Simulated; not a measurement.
Geometry relaxation, with input and output: HCl

System: HCl.
Method: RKS PBE0-D4/def2-TZVP.

Figures and captions count atoms from 1; the log counts them from 0 in places.

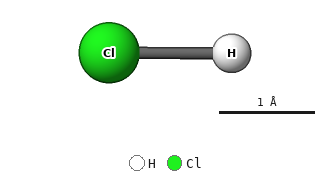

The structure as given in the input (ball-and-stick view, seen on its broad side). Bond lengths as drawn: Cl–H 1.29 Å.

Key numbers

| quantity | value |
| --- | --- |
| outcome | converged |
| total energy | −12535.3211 eV |
| mean-field energy | −12535.3165 eV |
| dispersion energy | −0.0046 eV |
| SCF solution under orbital rotations | stable |
| largest force (length of the vector) at the end | 0.003 eV/Å |
| dipole moment | 1.26 D |
| hardware | 4 CPU threads, shared host |
| peak memory | 0.87 GiB |

The input
```yaml
crystal:
  periodic: [false, false, false]
  atoms:
    - {symbol: H, position_ang: [1.647513, -1.506190, 1.402257]}
    - {symbol: Cl, position_ang: [2.304693, -0.439338, 1.713608]}
basis:
  gaussian: {orbitals: def2-TZVP}
hamiltonian: {xc: pbe0, dispersion: d4}
relax: {f_tol: 0.005, max_steps: 200}
```

Run as:
```bash
dft run in.yaml --threads 4 --pin off --events-out ev --progress --plain --max-ram 46080MiB --backend cpu
```

The program's output
```
Functional definition: PBE0
  name "PBE0"
  cite "Adamo & Barone, J. Chem. Phys. 110, 6158 (1999) doi:10.1063/1.478522"
  cite "Perdew, Burke & Ernzerhof, Phys. Rev. Lett. 77, 3865 (1996) doi:10.1103/PhysRevLett.77.3865"
  parent pbe
  parameter a = 0.25
  parameter kappa = 0.804
  parameter beta = 0.06672455060314922
  exchange = (1 - a)*pbe_x(kappa = kappa, mu = beta*pi^2/3) + a*exact_x
  correlation = pbe_c(beta = beta)
312 factors; their error is unknown
mean field evaluation 1: about -12535.0564 eV, gradient 9.4e0 eV
mean field evaluation 2: about -12535.1352 eV, gradient 8.8e0 eV
mean field evaluation 4: about -12535.2754 eV, gradient 2.2e-1 eV
mean field evaluation 8: about -12535.3141 eV, gradient 5.9e-4 eV
mean field -12535.31407176 eV, -460.6642953961 hartree, gradient 4.2e-5 eV, S^2 0.000000; 0 other end points of the search recorded, 0 dependent functions left out
the calculation of the forces begins
reference -12535.31408717 eV, -460.6642959624 hartree; 9, 9 occupied and 34, 34 virtual orbitals, 312 factors
relax step   1: F+E_penalty+E_count = -12535.31865928 eV  Δ(F+E_penalty+E_count) = +0.000e0 eV  max|allowed force component| = 3.170e-1 eV/Å  Δτ_max = 0.0000 Å  (20 SCF iters, accepted)
these checks for a lower state are left out or cut short: starts, cluster_reference, orbital_swaps, neighbouring_geometries, increment
312 factors; their error is unknown
mean field evaluation 16: about -12535.3161 eV, gradient 9.4e-6 eV
mean field -12535.31606813 eV, -460.6643687614 hartree, gradient 9.7e-6 eV, S^2 0.000000; 0 other end points of the search recorded, 0 dependent functions left out
the calculation of the forces begins
reference -12535.31608350 eV, -460.6643693262 hartree; 9, 9 occupied and 34, 34 virtual orbitals, 312 factors
relax step   2: F+E_penalty+E_count = -12535.32064992 eV  Δ(F+E_penalty+E_count) = -1.991e-3 eV  max|allowed force component| = 1.295e-1 eV/Å  Δτ_max = 0.0037 Å  (25 SCF iters, accepted)
these checks for a lower state are left out or cut short: starts, cluster_reference, orbital_swaps, neighbouring_geometries, increment
312 factors; their error is unknown
mean field -12535.31645833 eV, -460.6643831009 hartree, gradient 1.0e-5 eV, S^2 0.000000; 0 other end points of the search recorded, 0 dependent functions left out
the calculation of the forces begins
reference -12535.31647367 eV, -460.6643836648 hartree; 9, 9 occupied and 34, 34 virtual orbitals, 312 factors
relax step   3: F+E_penalty+E_count = -12535.32103616 eV  Δ(F+E_penalty+E_count) = -3.862e-4 eV  max|allowed force component| = 2.629e-3 eV/Å  Δτ_max = 0.0025 Å  (25 SCF iters, accepted)
312 factors; their error is unknown
mean field evaluation 32: about -12535.1427 eV, gradient 8.7e0 eV
```

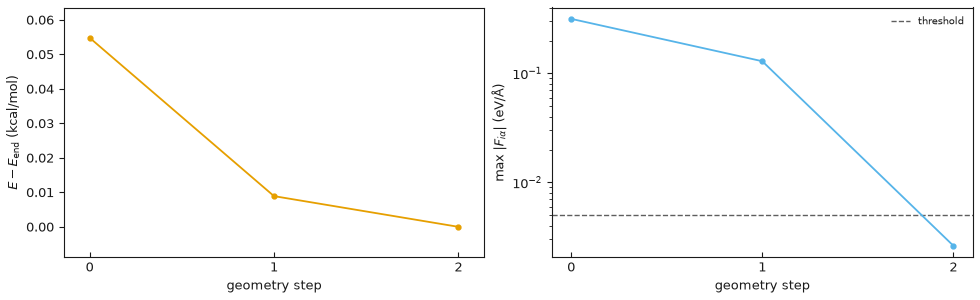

Progress of the relaxation, step by step (the first geometry is step 0 here and step 1 in the log). After 2 geometry steps the energy has fallen by 0.05 kcal/mol. The largest force component goes from 0.32 to 0.0026 eV/Å. The largest moves after the best rigid fit, 0.006 Å, are those of H1 and Cl2. By element the largest moves are Cl 0.006 Å, H 0.006 Å. Among the contacts that change: H1–Cl2 1.291 → 1.279 Å. (Atoms are counted from 1 in the order of the input.)

```
mean field -12535.31645833 eV, -460.6643831009 hartree, gradient 1.0e-5 eV, S^2 0.000000; 1 other end points of the search recorded, 0 dependent functions left out
the calculation of the forces begins
reference -12535.31647367 eV, -460.6643836648 hartree; 9, 9 occupied and 34, 34 virtual orbitals, 312 factors
Total energy: -12535.32105150 eV, -460.6645518969 hartree
Atom 0 at     1.650657    -1.501087     1.403746 Å, force    -0.001620    -0.002629    -0.000767 eV/Å
Atom 1 at     2.301549    -0.444441     1.712119 Å, force     0.001620     0.002629     0.000767 eV/Å
Dipole moment:    -0.133660    -0.216981    -0.063324 e Å
```

Trajectory as extended XYZ (Å, eV, eV/Å), 3 frames, from step=1 to step=3
```
2
Properties=species:S:1:pos:R:3:forces:R:3 step=1 energy=-12535.31866
H     1.6475   -1.5062    1.4023    0.1953   0.3170   0.0925
Cl    2.3047   -0.4393    1.7136   -0.1953  -0.3170  -0.0925
2
Properties=species:S:1:pos:R:3:forces:R:3 step=2 energy=-12535.32065
H     1.6494   -1.5032    1.4031    0.0798   0.1295   0.0378
Cl    2.3028   -0.4424    1.7127   -0.0798  -0.1295  -0.0378
2
Properties=species:S:1:pos:R:3:forces:R:3 step=3 energy=-12535.32104
H     1.6507   -1.5011    1.4037   -0.0016  -0.0026  -0.0008
Cl    2.3015   -0.4444    1.7121    0.0016   0.0026   0.0008
```

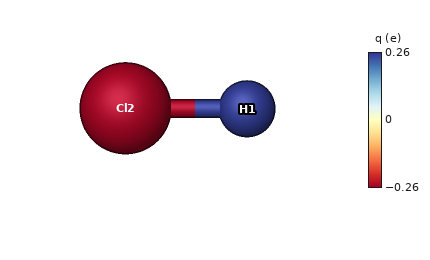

Mulliken charges, as the colour of each atom (ball-and-stick view, seen at a tilt; atoms are numbered from 1 in the order of the input; Mulliken charges depend strongly on the basis). By element: H +0.25 and Cl −0.25 e.

Time and hardware: the PBE0-D4/def2-TZVP relaxation behind this (2 atoms in its input) took 0.45 s (wall time) on 4 threads of AMD EPYC 7R13. The machine was shared with other jobs. The program was a development build.
